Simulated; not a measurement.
# Run report: Cu, single-point calculation

The run: single-point calculation of Cu (8 atoms in the cell). Method and program: DFT, PBE, plane waves, PAW, no spin polarisation.

The structure derives from a Materials Project entry. Figures and captions count atoms from 1; the log counts them from 0 in places.

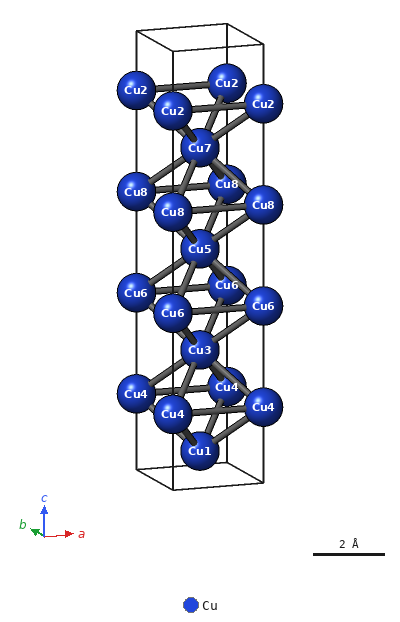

**Figure 1.** The input geometry (ball-and-stick view of the cell of the calculation, seen slightly off an axis; atoms are numbered from 1 in the order of the input).

Input
```yaml
crystal:
  lattice:
    - [0.0, 0.0, -2.7591133678]
    - [-2.9510604865, 0.0, 0.0]
    - [0.0, 12.8042419459, 0.0]
  atoms:
    - { symbol: Cu, position: [0.5, 0.5, 0.0576188051] }
    - { symbol: Cu, position: [0.0, 0.0, 0.8642820771] }
    - { symbol: Cu, position: [0.5, 0.5, 0.2880940257] }
    - { symbol: Cu, position: [0.0, 0.0, 0.1728564154] }
    - { symbol: Cu, position: [0.5, 0.5, 0.5185692462] }
    - { symbol: Cu, position: [0.0, 0.0, 0.403331636] }
    - { symbol: Cu, position: [0.5, 0.5, 0.7490444668] }
    - { symbol: Cu, position: [0.0, 0.0, 0.6338068565] }
basis:
  ecutwfc: 420
kpoints:
  mp_grid: { grid: [17, 16, 4] }
hamiltonian:
  xc: pbe
scf:
  occupations: { method: gaussian, width: 0.15 }
output:
  forces: true
  eigenvalues: true
  stress: true
```

Machine: 2 threads of AMD EPYC (Zen 5), 32 GiB of memory available, shared host.

Launch command:
```bash
dft run input.yaml --threads 2 --pin off --max-ram 5120MiB --backend cpu --events-out ev --progress --plain --runs-dir out
```

The program's output
```
Engine: dft, x86_64-unknown-linux-gnu
Pseudopotentials: kind: paw
Pseudopotential: Cu, paw, valence charge 19, recommended cutoff 420 eV (normal), Cu.paw
Functional definition: PBE
  parameter kappa = 0.804
  parameter beta = 0.06672455060314922
  exchange = pbe_x(kappa = kappa, mu = beta*pi^2/3)
  correlation = pbe_c(beta = beta)
Crystal: 8 atoms, lattice volume = 104.256 Å³
Basis set: ecut = 420 eV, 2031 PW (Γ), exchange–correlation on 40×40×180 points (8 copies of the dense FFT grid, shifted against one another)
Bands: 92, of which v1, the nominal top of the filled ones, is band 76 counted from 1 (75 counted from 0)
Symmetry: 8 space group operations
Space group: Pmmn (ITA 59), of the structure as read, at distance tolerance 4.7e-5 Å
k-points: 243 of 1088
Non-local potential: Cu, projectors of the file, l = 0: 3, l = 1: 2, l = 2: 3, l = 3: 1
PAW form: soft (Blöchl's): semilocal exchange-correlation on the pseudo side does not see the compensation charge
PAW one-centre angular grid: Cu, 590 points (default); XC on 64 Gauss nodes
Initial density: superposition of atomic densities (neutral atoms: chi_scale 0, normalization atom), corrected by the library's trained network
Initial wavefunctions: pseudopotential atomic-orbital guess
Functional: x = pbe(κ = 0.804, μ = 0.2195149727645171), c = pbe(β = 0.06672455060314922)
SCF iter   1: F=—  HF=-53000.352978 eV  |F-HF|=—  |Δ(HF+E_count)|=         —  Δρ=1.15e-3  dr2=9.62e-3  ethr=1.77e-3  ⟨swp⟩=4.8  Hψ=68450  notcnv=0  defer=734
preconditioner: auto → Kerker (q_TF=auto, 2.905 Å⁻¹)  [metal: Δε(μ)=0.004 eV  Ē_g=9.835 eV  σ=0.150 eV  W_gap=0.01  n_scr=42 (ndim 8)  ℏωp=34.1 eV  f_vac=0.000  D(μ)=2.47/eV (n_scr^D=8)]
SCF iter   2: F=—  HF=-53000.353239 eV  |F-HF|=—  |Δ(HF+E_count)|=   2.61e-4  Δρ=6.69e-4  dr2=5.50e-3  ethr=6.33e-6  ⟨swp⟩=1.9  Hψ=34368  notcnv=0  defer=745
SCF iter   3: F=—  HF=-53000.353216 eV  |F-HF|=—  |Δ(HF+E_count)|=   2.37e-5  Δρ=6.46e-4  dr2=1.76e-3  ethr=3.62e-6  ⟨swp⟩=1.0  Hψ=20145  notcnv=0  defer=745
SCF iter   4: F=—  HF=-53000.353083 eV  |F-HF|=—  |Δ(HF+E_count)|=   1.32e-4  Δρ=2.18e-4  dr2=9.52e-5  ethr=1.16e-6  ⟨swp⟩=1.0  Hψ=20144  notcnv=0  defer=745
SCF iter   5: F=—  HF=-53000.353055 eV  |F-HF|=—  |Δ(HF+E_count)|=   2.80e-5  Δρ=7.34e-5  dr2=3.20e-5  ethr=6.27e-8  ⟨swp⟩=2.1  Hψ=27852  notcnv=0  defer=745
SCF iter   6: F=—  HF=-53000.353054 eV  |F-HF|=—  |Δ(HF+E_count)|=   1.46e-6  Δρ=1.94e-5  dr2=5.14e-7  ethr=2.11e-8  ⟨swp⟩=1.0  Hψ=20141  notcnv=0  defer=745
SCF iter   7: F=—  HF=-53000.353054 eV  |F-HF|=—  |Δ(HF+E_count)|=   1.69e-7  Δρ=1.36e-5  dr2=2.74e-7  ethr=6.58e-11  ⟨swp⟩=8.8  Hψ=103918  notcnv=0
SCF iter   8: F=—  HF=-53000.353054 eV  |F-HF|=—  |Δ(HF+E_count)|=   9.24e-9  Δρ=1.25e-5  dr2=1.20e-7  ethr=1.81e-10  ⟨swp⟩=2.0  Hψ=30318  notcnv=0
SCF iter   9: F=-53000.353054 eV  HF=-53000.353054 eV  |F-HF|=4.69e-9  |Δ(HF+E_count)|=   2.69e-8  Δρ=1.61e-6  dr2=7.31e-9  ethr=6.58e-11  ⟨swp⟩=3.9  Hψ=66152  notcnv=0
SCF 1 converged in 9 iterations: F = -53000.353054 eV  dr2 = 7.31e-9
  greatest PAW one-centre occupation: 1.000 electrons in one spin orbital (limit 2), on the Cu atom at site 1 (counted from 0), in its partial waves of l = 0
```

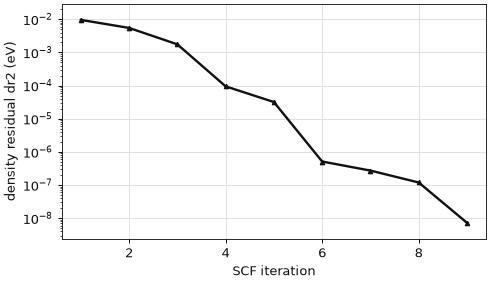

**Figure 2.** Convergence of the self-consistent field: density residual dr2 against the SCF iteration. The residual falls at every step.

```
SCF converged after 9 iterations
Free energy (F): -53000.353054 eV
Harris-Foulkes:  -53000.353054 eV  (|F-HF|=4.69e-9)
Internal energy: -53000.325289 eV  (E = F + TS)
E sigma→0 (E₀):  -53000.339172 eV
Entropy (-TS):   -0.027765 eV (-3.471 meV/atom)
Fermi energy:    14.786046 eV
--- Per-component energies (eV) ---
  E_band       = -3150.666221
  E_kinetic    = 2394.832106
  E_local      = -36758.759290  (includes V_loc(G=0)·N_el)
  E_nonlocal   = 3129.277563
  E_hartree    = 16317.806931
  E_xc         = -711.712225
  E_vxc        = -918.084926  (∫ρ·V_xc dr)
  E_paw        = -13313.147682  (= ΣΔE_a)
  E_vpaw       = -3633.551454  (= ΣTr[D̂ρ^β])
  E_aug_tail   = 0.002516  (compensation charges beyond the density's cutoff)
  E_ewald      = -24058.625209
  E_smearing   = -0.027765  (= −TS)
  E_closure    = 0.000000  (closes the sum)
  Σ components = -53000.353054   (vs F -53000.353054, Δ=0.00e0)
--- Forces (eV/Å), atoms counted from 1 ---
  atom   1  Cu     0.00000000    -0.79232353    -0.00000000
  atom   2  Cu     0.00000000     0.79232353     0.00000000
  atom   3  Cu     0.00000000    -0.00981170    -0.00000000
  atom   4  Cu     0.00000000    -0.08279782    -0.00000000
  atom   5  Cu     0.00000000     0.01342401     0.00000000
  atom   6  Cu     0.00000000    -0.01342401    -0.00000000
  atom   7  Cu     0.00000000     0.08279782     0.00000000
  atom   8  Cu     0.00000000     0.00981170     0.00000000
  max |Σ_I F_I| component: 2.05e-16 eV/Å
--- Stress (GPa, compression-positive) ---
       -4.152825      -0.000000      -0.000000
       -0.000000      -3.634770      -0.000000
       -0.000000      -0.000000      -3.743396
  P = ⅓ Tr σ = -3.8437 GPa (-38.437 kbar)
--- Band table (eV; the first three rows and the last of 243) ---
  k-point 0: bands = ["-97.7640", "-97.7539", "-97.7435", "-97.7412", "-97.6939", "-97.6938", "-97.3176", "-97.3173", "-55.1559", "-55.1550", "-55.1468", "-55.1368", "-55.1326", "-55.1271", "-55.1145", "-55.1090", "-55.1068", "-55.0938", "-55.0920", "-55.0904", "-55.0593", "-55.0575", "-55.0538", "-55.0538", "-55.0536", "-55.0533", "-54.6998", "-54.6990", "-54.6905", "-54.6896", "-54.6891", "-54.6857", "5.7313", "6.5753", "7.3848", "9.2231", "9.7499", "10.2878", "10.3570", "10.5096", "10.6335", "10.8387", "10.9976", "11.4698", "11.6025", "11.6871", "11.8346", "11.8474", "11.8649", "11.9081", "11.9408", "12.0737", "12.0857", "12.0976", "12.2745", "12.3012", "12.3225", "12.3643", "12.4783", "12.5369", "12.5730", "12.6009", "12.6340", "12.8439", "12.8584", "12.8758", "12.9235", "12.9329", "13.0622", "13.1027", "13.1073", "13.1869", "13.2770", "13.3113", "13.3125", "13.3290", "13.3565", "16.0135", "16.3108", "20.8668", "22.3585", "23.6326", "23.7347", "24.6124", "24.8892", "26.0929", "27.0606", "27.4763", "27.9799", "28.3480", "28.4354", "28.6870"]
  k-point 1: bands = ["-97.7640", "-97.7539", "-97.7435", "-97.7412", "-97.6939", "-97.6938", "-97.3176", "-97.3173", "-55.1559", "-55.1550", "-55.1468", "-55.1368", "-55.1326", "-55.1271", "-55.1145", "-55.1090", "-55.1068", "-55.0938", "-55.0920", "-55.0904", "-55.0593", "-55.0575", "-55.0538", "-55.0538", "-55.0536", "-55.0533", "-54.6998", "-54.6990", "-54.6905", "-54.6896", "-54.6891", "-54.6857", "5.7502", "6.4803", "7.5720", "8.8764", "10.0274", "10.2882", "10.3582", "10.5026", "10.6267", "10.8193", "11.0114", "11.4460", "11.6026", "11.6860", "11.8401", "11.8650", "11.8761", "11.9083", "11.9400", "12.0777", "12.0790", "12.0846", "12.2461", "12.2877", "12.3252", "12.4006", "12.4971", "12.5636", "12.5748", "12.5961", "12.6304", "12.7781", "12.8648", "12.8738", "12.8759", "12.9390", "13.0905", "13.1002", "13.1323", "13.1538", "13.2862", "13.2913", "13.3233", "13.3300", "13.5835", "15.0494", "17.4206", "20.1804", "22.4026", "23.4318", "24.3125", "24.9277", "24.9475", "25.9100", "26.8501", "27.3793", "27.9784", "28.3400", "28.8610", "29.0838"]
  k-point 2: bands = ["-97.7640", "-97.7539", "-97.7435", "-97.7412", "-97.6939", "-97.6939", "-97.3176", "-97.3173", "-55.1559", "-55.1550", "-55.1468", "-55.1368", "-55.1326", "-55.1271", "-55.1145", "-55.1090", "-55.1068", "-55.0938", "-55.0920", "-55.0904", "-55.0593", "-55.0575", "-55.0538", "-55.0538", "-55.0536", "-55.0533", "-54.6998", "-54.6990", "-54.6905", "-54.6896", "-54.6891", "-54.6857", "5.7717", "6.3999", "7.7988", "8.5710", "10.2237", "10.2856", "10.3592", "10.4885", "10.6200", "10.7934", "11.0258", "11.4230", "11.6027", "11.6849", "11.8460", "11.8650", "11.9055", "11.9086", "11.9393", "12.0621", "12.0819", "12.0834", "12.2178", "12.2752", "12.3279", "12.4412", "12.5147", "12.5758", "12.5914", "12.5931", "12.6264", "12.7196", "12.8334", "12.8713", "12.8720", "12.9467", "13.0476", "13.0932", "13.2139", "13.2219", "13.2452", "13.2781", "13.3005", "13.3124", "14.1115", "14.2365", "18.4575", "19.1932", "22.4564", "23.2679", "24.8585", "24.9741", "25.3523", "25.7607", "26.3167", "27.7690", "27.9561", "28.2779", "28.7235", "28.9366"]
  k-point 242: bands = ["-97.7537", "-97.7537", "-97.7429", "-97.7429", "-97.6926", "-97.6926", "-97.3156", "-97.3156", "-55.1765", "-55.1765", "-55.1516", "-55.1516", "-55.1263", "-55.1263", "-55.1206", "-55.1206", "-55.1117", "-55.1117", "-55.0984", "-55.0984", "-55.0676", "-55.0676", "-55.0637", "-55.0637", "-55.0598", "-55.0598", "-54.7197", "-54.7197", "-54.6970", "-54.6970", "-54.6861", "-54.6861", "10.0127", "10.0127", "10.3763", "10.3763", "10.8521", "10.8521", "10.9426", "10.9426", "10.9667", "10.9667", "11.0563", "11.0563", "11.2409", "11.2409", "11.4103", "11.4103", "11.5905", "11.5905", "11.9135", "11.9135", "12.7004", "12.7004", "12.7691", "12.7691", "12.7835", "12.7835", "12.8467", "12.8467", "12.9437", "12.9437", "12.9718", "12.9718", "13.0016", "13.0016", "13.0774", "13.0774", "13.1300", "13.1300", "13.3126", "13.3126", "15.1508", "15.1508", "15.9593", "15.9593", "18.2307", "18.2307", "19.0576", "19.0576", "19.4794", "19.4794", "19.7096", "19.7096", "20.5230", "20.5230", "20.8445", "20.8445", "22.2935", "22.2935", "22.7311", "22.7311"]
```

Summary

```tsv
quantity	value
outcome	converged
space group (tolerance 0.01 Å)	Pmmn (59)
electrons treated	152
free energy	−53000.3531 eV
Fermi energy	14.786 eV
gap on the k-point mesh	none (metallic)
pressure	−3.84 GPa
largest force (length of the vector)	0.792 eV/Å
wall time	19 s (CPU time 39 s)
peak memory	1.6 GiB
```

Remarks

Settings chosen away from the usual ones: kpoints.mp_grid.grid set to [17, 16, 4] (from [21, 20, 5]). These settings are looser than, or depart from, a standard set-up, so the numbers are not reference values for this system.
